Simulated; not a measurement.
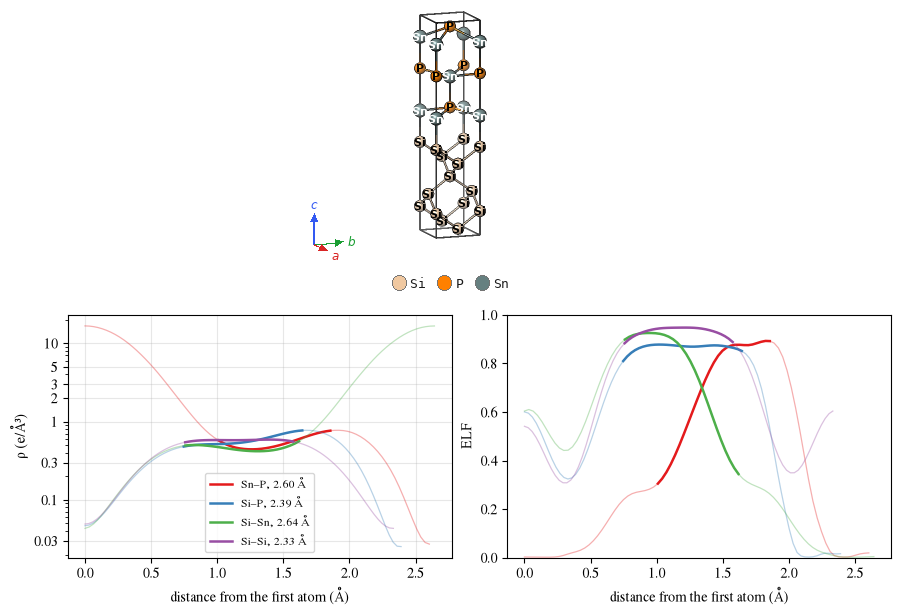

Figure 1: Si2SnP (interface cell). Valence charge density (pseudo) and ELF along straight lines between neighbouring atoms. Thin, pale parts lie inside the atomic spheres. The structure is drawn too.

Computed without spin polarisation.

Level of theory: DFT PBE, scalar-relativistic, plane waves, PAW.

Core electrons are frozen (PAW), and the valence fields are smoothed inside the atomic spheres.

> What can be read from the curves?

Sn–P (2.60 Å): ρ is about 0.44 e/Å³ halfway; the ELF peaks at about 0.90 in the valence shell of P, 0.8 Å from its nucleus, and is about 0.65 at the midpoint.
Si–P (2.39 Å): ρ at the midpoint is about 0.54 e/Å³; the ELF peaks at about 0.90 between the atoms.
Si–Sn (2.64 Å): the density is about 0.42 e/Å³ at the midpoint; the ELF peaks at about 0.95 in the valence shell of Si, 1.0 Å from its nucleus, and is about 0.75 at the midpoint.
Si–Si (2.33 Å): the density is about 0.58 e/Å³ at the midpoint; the ELF peaks at about 0.95 between the atoms.

Timing: the PBE cell relaxation behind this (12 atoms in its input) took 2.3 min (wall time) on 2 threads of AMD EPYC 9R45 (Zen 5), with a peak memory of 0.95 GiB. The host was shared, and the program was a development build.
